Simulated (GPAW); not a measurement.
# Energy loss in HfB₂ at growing momentum

HfB₂ in the hexagonal space group P6/mmm, with a = 3.140 Å and c = 3.480 Å. GPAW computed the loss function with PBE in the random-phase approximation, with local fields, on 18 × 18 × 13 k-points and with Lorentzian lines of 0.30 eV full width. Each curve belongs to one momentum that the fast electron hands over, and is widened by a Gaussian of 0.8 eV, much as a spectrometer would do.

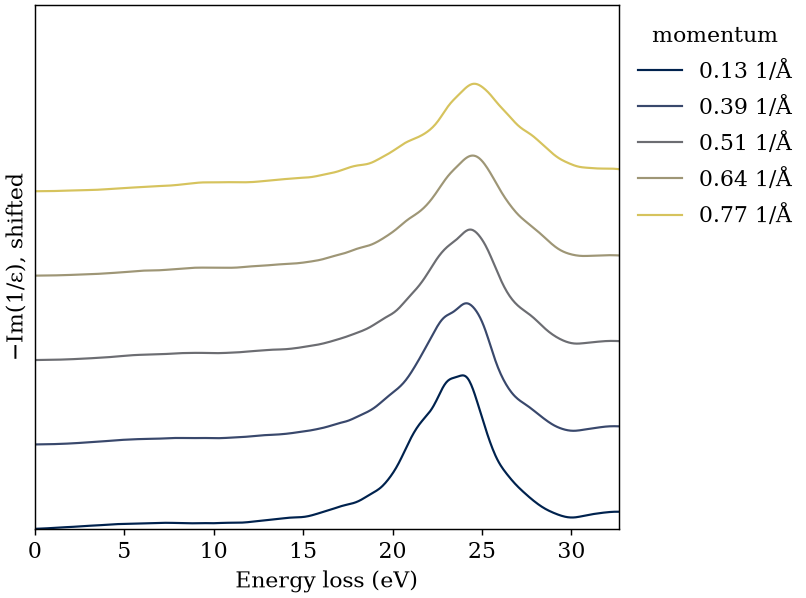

| momentum (1/Å) | highest point (eV) | its height |
| --- | --- | --- |
| 0.13 | 23.9 | 3.42 |
| 0.39 | 24.2 | 3.15 |
| 0.51 | 24.4 | 2.91 |
| 0.64 | 24.5 | 2.68 |
| 0.77 | 24.6 | 2.40 |

The highest point moves up with momentum, from 23.9 to 24.6 eV. Its height falls with each step. The momentum lies across the main axis.

The run also holds a curve at 1.03 1/Å, not shown here.

Wall times in the study that this comes from, which may hold more runs than are used here (GPAW, PBE, HfB2, 3 atoms, cutoff 500 eV), all on 1 thread of Arm Neoverse V1, shared host:

| run | k-mesh | local-field cutoff | wall time |
| --- | --- | --- | --- |
| SCF | 9×9×7 | – | 13 s |
| states at fixed density | 18×18×13 | – | 4 min |
| loss spectrum | 18×18×13 | 50 eV | 4.8 min |

Each time is that of one step. Some steps read the files of earlier runs, which need not all be listed here.
